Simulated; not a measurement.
# Ag on the Zn site in ZnS: how the atoms around it move

Ag on the Zn site in ZnS, a crystal with space group F4̄3m: charge state +1, in a supercell of 54 atoms whose total spin moment was set to 2 μB. The atoms were relaxed with r²SCAN.

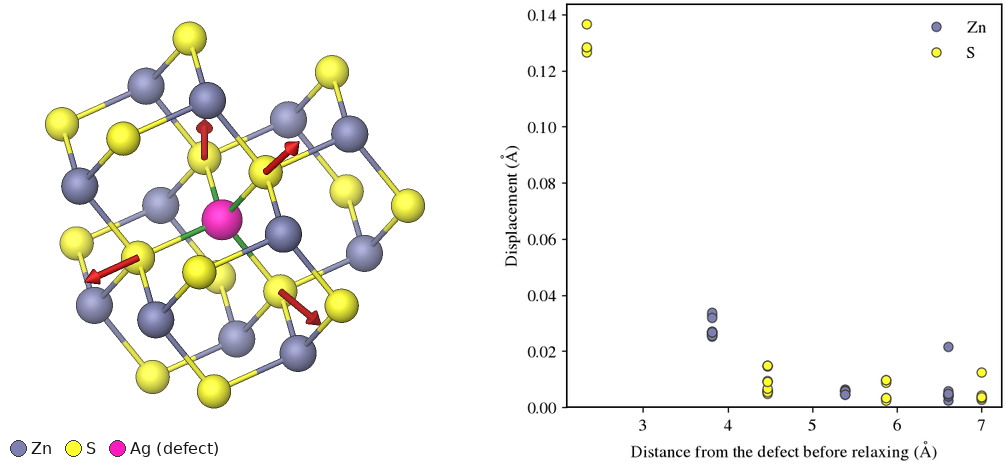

Left: the surroundings of the defect before relaxing, with arrows 11 times as long as the displacements. Right: how far each other atom moves.

The nearest neighbours of the Ag atom are four S. Their distance from it grows from 2.33 to 2.46 Å on average. The largest displacement of another atom is 0.14 Å; beyond 5.7 Å, half the shortest distance between a defect and its periodic image, no atom moves by more than 0.03 Å.

The run (relaxation of atoms, r2SCAN, spin-polarised, Zn26AgS27, 54 atoms, charge +1, k-mesh 1×1×1, cutoff 500 eV) took 8 min on 4 threads of Arm Neoverse V1, shared host.
